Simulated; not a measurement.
## Run report: GdHSe, single-point calculation (part 1 of 2)

The run: single-point calculation of GdHSe (P-6m2, 3 atoms in the cell). Method and program: DFT, PBEsol, paw_fr, spin-orbit coupling, Ueff = 6 eV on Gd f.

The structure derives from a Materials Project entry.

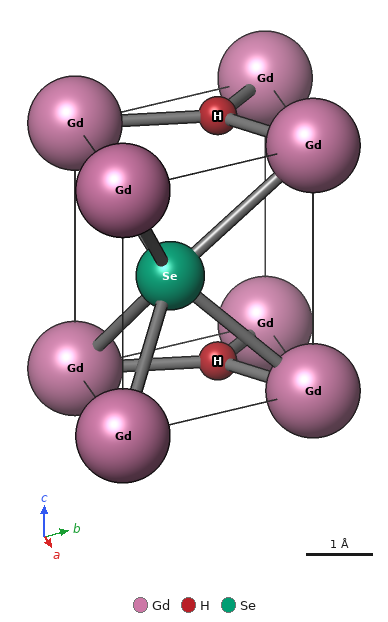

*The structure as given in the input (ball-and-stick view of the cell of the calculation, seen slightly off an axis). An atom can appear more than once, as a periodic image.*

### Input file
```yaml
crystal:
  lattice:
    - [3.8414214576, 0.0, 0.0]
    - [-1.9207107288, 3.3267685689, 0.0]
    - [0.0, 0.0, 3.8898541988]
  atoms:
    - { symbol: Gd, position: [0.0, 0.0, 0.0], spin: 7.54, spin_axis: [0, 0, 1] }
    - { symbol: H, position: [0.3333333333, 0.6666666667, 0.0] }
    - { symbol: Se, position: [0.6666666667, 0.3333333333, 0.5] }
basis:
  ecutwfc: 420
  xc_grid: 1
kpoints:
  mp_grid: { grid: [9, 9, 6] }
hamiltonian:
  xc: pbesol
  hubbard: { sites: [{ species: Gd, l: f, u_eff: 6.0 }] }
  pseudopotentials: { kind: paw_fr }
scf:
  occupations: { method: gaussian, width: 0.02 }
  lower_state_search: "off"
output:
  forces: true
  eigenvalues: true
  stress: true
magnetization:
  noncollinear: true
  spin_orbit: true
```

Command:
```bash
dft run input.yaml --threads 8 --pin off --max-ram 14336MiB --backend cpu --events-out ev --progress --plain --runs-dir out
```

### The program's output
```
Warning: output.stress: scf.convergence.dr2_threshold = 1e-7 eV (the SCF's general default) is looser than the 3e-10 eV advised for a printed stress (1e-10 eV for each atom of the cell: 3). What an SCF threshold leaves in a stress goes as its square root, and in the free energy as the threshold itself, and one threshold admits the most on a small cell: of the crystals measured, under no hybrid functional and no lock of the moments, on runs that ended without the residual-converged pass, on stresses that held no estimate of that error, the worst erred by over 100 MPa in a component at 1e-7 eV an atom and by under 5 at 1e-10. Set scf.convergence.dr2_threshold to 3e-10 eV or tighter. The threshold is an SCF's pass mark: one that does not reach it within its budget of iterations ends unconverged, or closes short of it on a stop that the run arms, and scf.convergence.dr2_threshold's page says what that costs each kind of run
Gd: projections on atomic orbitals take those of the free atom [Kr 4d10] 4f7 5s2 5p6 5d1 6s2, of charge +0.00 (hamiltonian.pseudopotentials.projection_atoms); the dataset's partial waves leave at most 3.2e-4 of an orbital's norm unspanned inside its sphere
H: projections on atomic orbitals take those of the free atom 1s1, of charge +0.00 (hamiltonian.pseudopotentials.projection_atoms); the dataset's partial waves leave at most 5.8e-14 of an orbital's norm unspanned inside its sphere
Se: projections on atomic orbitals take those of the free atom [Ar] 3d10 4s2 4p4, of charge +0.00 (hamiltonian.pseudopotentials.projection_atoms); the dataset's partial waves leave at most 1.8e-9 of an orbital's norm unspanned inside its sphere
band count auto-derived: 48, from the close of a first SCF at 44 (N_el = 35.0; filled up to band 35; 44 by the electrons, moments and atoms)
Engine: dft, aarch64-unknown-linux-gnu
Pseudopotentials: kind: paw_fr
Pseudopotential: Gd, paw_fr, valence charge 18, recommended cutoff 420 eV (normal), Gd.paw#standard-fr
Pseudopotential: H, paw_fr, valence charge 1, recommended cutoff 420 eV (normal), H.paw#standard-fr
Pseudopotential: Se, paw_fr, valence charge 16, recommended cutoff 420 eV (normal), Se.paw#standard-fr
Functional definition: PBEsol
  exchange = pbesol_x
  correlation = pbesol_c
Crystal: 3 atoms, lattice volume = 49.710 Å³
Basis set: ecut = 420 eV, 961 PW (Γ)
Bands: 44, of which v1, the nominal top of the filled ones, is band 35 counted from 1 (34 counted from 0)
Symmetry: 6 space group operations + 6 with time reversal
Magnetic group: BNS 187.213 (UNI 1443), of the structure as read, at distance tolerance 3.7e-5 Å
k-points: 76 of 486 (time reversal used)
Projection manifold: j_resolved (fully-relativistic pseudo-atomic orbitals)
Non-local potential: Gd, projectors of the file, l = 0: 3, l = 1: 4, l = 2: 4, l = 3: 6
Non-local potential: H, projectors of the file, l = 0: 2, l = 1: 2
Non-local potential: Se, projectors of the file, l = 0: 2, l = 1: 4, l = 2: 6, l = 3: 2
PAW form: soft (Blöchl's): semilocal exchange-correlation on the pseudo side does not see the compensation charge
PAW frozen core: Gd, regenerated for the run's functional, and the local potential with it (the file was generated under x = pbe(κ = 0.804, μ = 0.2195149727645171), c = pbe(β = 0.06672455060314922))
PAW frozen core: Se, regenerated for the run's functional, and the local potential with it (the file was generated under x = pbe(κ = 0.804, μ = 0.2195149727645171), c = pbe(β = 0.06672455060314922))
PAW one-centre angular grid: Gd, 590 points (default); XC on 64 Gauss nodes
PAW one-centre angular grid: H, 110 points (default); XC on 64 Gauss nodes
PAW one-centre angular grid: Se, 590 points (default); XC on 96 Gauss nodes
Initial density: superposition of atomic densities (chi_scale 0.1, normalization cell, long waves kept (reshape's long-wave potential 0.00 eV rms))
Starting moments: Σ|m| = 7.54 μB on 1 of 3 sites
Initial wavefunctions: pseudopotential atomic-orbital guess
Functional: x = pbesol(κ = 0.804, μ = 0.12345679012345678), c = pbesol(β = 0.046)
SCF iter   1: F=—  HF=-14681.002256 eV  |F-HF|=—  |Δ(HF+E_count)|=         —  Δρ=4.04e-1  dr2=6.08e0  dr2_m=1.86e1  ethr=3.10e-3  |M|=6.99e0 ∫|m|=7.50e0 μB  |m|>n=0.0e0 m-floor=0.0e0 τ_xc=7.8e-15 mc-row=0.0e0  β_m=1.00  ⟨swp⟩=6.2  Hψ=14481  notcnv=0
preconditioner: auto → Resta (q_TF=auto, 2.573 Å⁻¹)  ε∞=6.5  [insulator: Δε(μ)=0.089 eV  Ē_g=10.293 eV  σ=0.020 eV  W_gap=1.00  n_scr=20 (ndim 8)  ℏωp=24.1 eV  f_vac=0.000  D(μ)=0.00/eV (n_scr^D=0)  ε∞_Penn≈6.5]
spin=Noncollinear: Resta preconditioning applied to the charge; magnetization (m_x, m_y, m_z) channels mix plain (no charge-response kernel on spin).
SCF iter   2: F=—  HF=-14677.163571 eV  |F-HF|=—  |Δ(HF+E_count)|=    3.84e0  Δρ=5.65e-2  dr2=2.53e0  dr2_m=1.17e-1  ethr=3.10e-3  |M|=6.98e0 ∫|m|=7.30e0 μB  |m|>n=5.1e-5 m-floor=5.1e-5 τ_xc=1.5e-4 mc-row=5.1e-5  β_m=1.00  ⟨swp⟩=3.0  Hψ=7639  notcnv=0  defer=139
SCF iter   3: F=—  HF=-14679.197582 eV  |F-HF|=—  |Δ(HF+E_count)|=    2.03e0  Δρ=1.74e-2  dr2=1.22e-1  dr2_m=1.29e-3  ethr=3.10e-3  |M|=6.97e0 ∫|m|=7.19e0 μB  |m|>n=0.0e0 m-floor=0.0e0 τ_xc=1.3e-4 mc-row=0.0e0  β_m=1.00  ⟨swp⟩=3.3  Hψ=6662  notcnv=0  defer=202
SCF iter   4: F=—  HF=-14680.773746 eV  |F-HF|=—  |Δ(HF+E_count)|=    1.58e0  Δρ=1.07e-2  dr2=3.54e-2  dr2_m=1.20e-3  ethr=3.48e-4  |M|=6.97e0 ∫|m|=7.16e0 μB  |m|>n=0.0e0 m-floor=0.0e0 τ_xc=1.1e-4 mc-row=0.0e0  β_m=0.30  ⟨swp⟩=4.0  Hψ=7685  notcnv=0  defer=240
SCF iter   5: F=—  HF=-14681.539813 eV  |F-HF|=—  |Δ(HF+E_count)|=   7.66e-1  Δρ=4.55e-3  dr2=4.40e-3  dr2_m=2.37e-3  ethr=1.01e-4  |M|=6.97e0 ∫|m|=7.16e0 μB  |m|>n=0.0e0 m-floor=0.0e0 τ_xc=9.6e-5 mc-row=0.0e0  β_m=0.30  ⟨swp⟩=6.7  Hψ=8894  notcnv=0  defer=243
SCF iter   6: F=—  HF=-14681.897406 eV  |F-HF|=—  |Δ(HF+E_count)|=   3.58e-1  Δρ=4.26e-3  dr2=8.63e-4  dr2_m=2.08e-3  ethr=1.26e-5  |M|=6.97e0 ∫|m|=7.15e0 μB  |m|>n=0.0e0 m-floor=0.0e0 τ_xc=9.0e-5 mc-row=0.0e0  β_m=0.30  ⟨swp⟩=3.4  Hψ=7654  notcnv=0  defer=250
SCF iter   7: F=—  HF=-14682.078802 eV  |F-HF|=—  |Δ(HF+E_count)|=   1.81e-1  Δρ=3.98e-3  dr2=6.20e-4  dr2_m=1.82e-3  ethr=2.47e-6  |M|=6.96e0 ∫|m|=7.15e0 μB  |m|>n=0.0e0 m-floor=0.0e0 τ_xc=9.0e-5 mc-row=0.0e0  β_m=0.30  ⟨swp⟩=4.2  Hψ=8044  notcnv=0  defer=258
SCF iter   8: F=—  HF=-14682.168538 eV  |F-HF|=—  |Δ(HF+E_count)|=   8.97e-2  Δρ=3.92e-3  dr2=1.16e-4  dr2_m=1.76e-3  ethr=1.77e-6  |M|=6.96e0 ∫|m|=7.15e0 μB  |m|>n=0.0e0 m-floor=0.0e0 τ_xc=9.0e-5 mc-row=0.0e0  β_m=0.30  ⟨swp⟩=5.8  Hψ=8326  notcnv=0  defer=259
SCF iter   9: F=—  HF=-14682.213352 eV  |F-HF|=—  |Δ(HF+E_count)|=   4.48e-2  Δρ=3.22e-3  dr2=8.38e-6  dr2_m=1.19e-3  ethr=3.31e-7  |M|=6.96e0 ∫|m|=7.14e0 μB  |m|>n=0.0e0 m-floor=0.0e0 τ_xc=9.1e-5 mc-row=0.0e0  β_m=0.30  ⟨swp⟩=3.2  Hψ=6669  notcnv=0  defer=260
SCF iter  10: F=—  HF=-14682.236241 eV  |F-HF|=—  |Δ(HF+E_count)|=   2.29e-2  Δρ=2.71e-3  dr2=2.75e-6  dr2_m=8.41e-4  ethr=2.40e-8  |M|=6.96e0 ∫|m|=7.14e0 μB  |m|>n=0.0e0 m-floor=0.0e0 τ_xc=9.3e-5 mc-row=0.0e0  β_m=0.30  ⟨swp⟩=3.6  Hψ=8853  notcnv=0  defer=262
SCF iter  11: F=—  HF=-14682.247867 eV  |F-HF|=—  |Δ(HF+E_count)|=   1.16e-2  Δρ=2.32e-3  dr2=1.21e-5  dr2_m=6.20e-4  ethr=7.85e-9  |M|=6.96e0 ∫|m|=7.14e0 μB  |m|>n=0.0e0 m-floor=0.0e0 τ_xc=9.4e-5 mc-row=0.0e0  β_m=0.30  ⟨swp⟩=4.1  Hψ=9821  notcnv=0  defer=263
SCF iter  12: F=—  HF=-14682.253844 eV  |F-HF|=—  |Δ(HF+E_count)|=   5.98e-3  Δρ=1.86e-3  dr2=2.10e-7  dr2_m=4.01e-4  ethr=7.85e-9  |M|=6.96e0 ∫|m|=7.14e0 μB  |m|>n=0.0e0 m-floor=0.0e0 τ_xc=9.5e-5 mc-row=0.0e0  β_m=0.30  ⟨swp⟩=3.7  Hψ=7162  notcnv=0  defer=263
SCF iter  13: F=—  HF=-14682.256975 eV  |F-HF|=—  |Δ(HF+E_count)|=   3.13e-3  Δρ=1.53e-3  dr2=8.76e-8  dr2_m=2.70e-4  ethr=2.86e-10  |M|=6.96e0 ∫|m|=7.14e0 μB  |m|>n=0.0e0 m-floor=0.0e0 τ_xc=9.7e-5 mc-row=0.0e0  β_m=0.30  ⟨swp⟩=18.1  Hψ=25539  notcnv=0
SCF iter  14: F=—  HF=-14682.258631 eV  |F-HF|=—  |Δ(HF+E_count)|=   1.66e-3  Δρ=1.26e-3  dr2=9.42e-7  dr2_m=1.85e-4  ethr=2.50e-10  |M|=6.95e0 ∫|m|=7.14e0 μB  |m|>n=0.0e0 m-floor=0.0e0 τ_xc=9.8e-5 mc-row=0.0e0  β_m=0.30  ⟨swp⟩=12.1  Hψ=21946  notcnv=0
Mixer restart at iter 14: flushing history
spin-set hold released at iteration 14 (site moments contracting): the magnetisation degrees of freedom join the quasi-Newton model from the next iteration; the mixer history was flushed
SCF iter  15: F=—  HF=-14682.259521 eV  |F-HF|=—  |Δ(HF+E_count)|=   8.89e-4  Δρ=1.02e-3  dr2=7.08e-8  dr2_m=1.21e-4  ethr=2.50e-10  |M|=6.95e0 ∫|m|=7.14e0 μB  |m|>n=0.0e0 m-floor=0.0e0 τ_xc=1.0e-4 mc-row=0.0e0  β_m=0.65  ⟨swp⟩=6.5  Hψ=19815  notcnv=0
SCF iter  16: F=—  HF=-14682.260708 eV  |F-HF|=—  |Δ(HF+E_count)|=   1.19e-3  Δρ=3.34e-4  dr2=1.77e-6  dr2_m=1.43e-5  ethr=2.02e-10  |M|=6.95e0 ∫|m|=7.13e0 μB  |m|>n=0.0e0 m-floor=0.0e0 τ_xc=1.1e-4 mc-row=0.0e0  β_m=0.82  ⟨swp⟩=13.0  Hψ=22926  notcnv=0
SCF iter  17: F=—  HF=-14682.260811 eV  |F-HF|=—  |Δ(HF+E_count)|=   1.03e-4  Δρ=1.45e-4  dr2=8.87e-6  dr2_m=9.81e-7  ethr=2.02e-10  |M|=6.95e0 ∫|m|=7.13e0 μB  |m|>n=0.0e0 m-floor=0.0e0 τ_xc=1.2e-4 mc-row=0.0e0  β_m=0.75  ⟨swp⟩=5.0  Hψ=9853  notcnv=0
SCF iter  18: F=—  HF=-14682.260828 eV  |F-HF|=—  |Δ(HF+E_count)|=   1.75e-5  Δρ=3.10e-5  dr2=1.04e-8  dr2_m=2.57e-7  ethr=2.02e-10  |M|=6.95e0 ∫|m|=7.13e0 μB  |m|>n=0.0e0 m-floor=0.0e0 τ_xc=1.3e-4 mc-row=0.0e0  β_m=0.88  ⟨swp⟩=7.4  Hψ=22346  notcnv=0
SCF iter  19: F=—  HF=-14682.260830 eV  |F-HF|=—  |Δ(HF+E_count)|=   1.63e-6  Δρ=1.90e-5  dr2=8.05e-9  dr2_m=8.84e-8  ethr=2.96e-11  |M|=6.95e0 ∫|m|=7.13e0 μB  |m|>n=0.0e0 m-floor=0.0e0 τ_xc=1.3e-4 mc-row=0.0e0  β_m=0.94  ⟨swp⟩=8.5  Hψ=17165  notcnv=0
SCF iter  20: F=—  HF=-14682.260830 eV  |F-HF|=—  |Δ(HF+E_count)|=   5.47e-7  Δρ=6.40e-6  dr2=9.70e-9  dr2_m=1.06e-8  ethr=2.30e-11  |M|=6.95e0 ∫|m|=7.13e0 μB  |m|>n=0.0e0 m-floor=0.0e0 τ_xc=1.4e-4 mc-row=0.0e0  β_m=0.97  ⟨swp⟩=7.0  Hψ=16486  notcnv=0
SCF iter  21: F=-14682.260830 eV  HF=-14682.260830 eV  |F-HF|=2.39e-8  |Δ(HF+E_count)|=   7.28e-8  Δρ=3.18e-6  dr2=6.49e-9  dr2_m=1.44e-9  ethr=2.30e-11  |M|=6.95e0 ∫|m|=7.13e0 μB  |m|>n=0.0e0 m-floor=0.0e0 τ_xc=1.4e-4 mc-row=0.0e0  ⟨swp⟩=6.7  Hψ=16451  notcnv=0
SCF 1, on 44 bands, converged in 21 iterations: F = -14682.260830 eV; the run's SCF on all bands comes behind
  greatest PAW one-centre occupation: 0.999 electrons in one spin orbital (limit 2), on the Se atom at site 2 (counted from 0), in its partial waves of l = 2
The result of the SCF on 44 bands, without a stress, told ahead of the SCF on all bands, whose result is the run's:
SCF converged after 21 iterations
Magnetization: |M| = 6.9491 μB,  M = (-0.0000, +0.0000, +6.9491) μB
Absolute magnetization: 7.1273 μB (∫|m|, with the PAW one-centre terms)
  site 0: m = (-0.0000, -0.0000, +6.7801) μB, |m| = 6.7801 μB  (R = 0.91 Å)
  site 1: m = (-0.0000, +0.0000, -0.0196) μB, |m| = 0.0196 μB  (R = 0.91 Å)
  site 2: m = (-0.0000, +0.0000, -0.0596) μB, |m| = 0.0596 μB  (R = 1.22 Å)
Free energy (F): -14682.260830 eV
Harris-Foulkes:  -14682.260830 eV  (|F-HF|=2.39e-8)
Internal energy: -14682.260830 eV  (E = F + TS)
E sigma→0 (E₀):  -14682.260830 eV
Fermi energy:    13.039758 eV
```

Timing: the run behind this (3 atoms in its input) needed 34 s (wall time) on 8 threads of Arm Neoverse V1, with a peak memory of 1.2 GiB. The host was shared with other jobs. The program was a development build.
